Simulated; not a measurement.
# LaPb₃: Eliashberg function

LaPb₃, cubic, space group Pm3̄m (No. 221), a = 4.881 Å. Computed with PBEsol: phonons by linear response on 2 × 2 × 2 wavevectors and couplings interpolated to an 8 × 8 × 8 mesh, at the computed lattice constants.

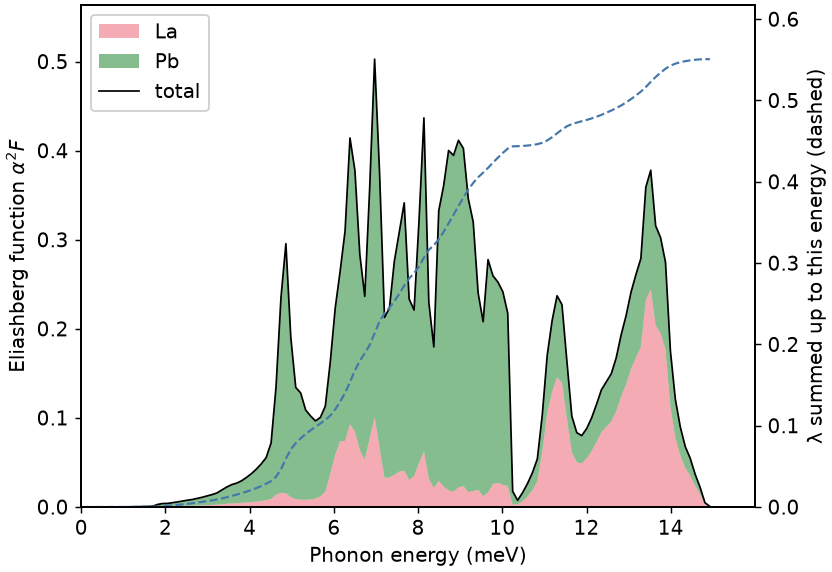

α²F counts the phonons at each energy, weighted by how strongly they scatter electrons at the Fermi level; λ is twice the integral of α²F(ω)/ω. The dashed line ends at λ = 0.55. Phonons under 7.7 meV supply half of it. Pb accounts for 77 % of λ. The logarithmic mean of the phonon energies, weighted by the coupling, is 7.6 meV. With μ* = 0.1 for the Coulomb repulsion the Allen–Dynes formula turns these numbers into a superconducting transition near 2 K, an estimate that depends strongly on λ and μ*. Halving the mesh of the coupling within this run changes λ by 6 %, so it is settled no better than that.

Spin–orbit coupling is left out; with Pb in the crystal it can change these values noticeably.

Run time: 4.1 min on 8 threads of Arm Neoverse V1, shared host (DFPT phonons and electron-phonon coupling, PBEsol, LaPb3, 4 atoms, k-mesh 6×6×6, cutoff 420 eV, q-mesh 2×2×2, dense mesh 8×8×8).
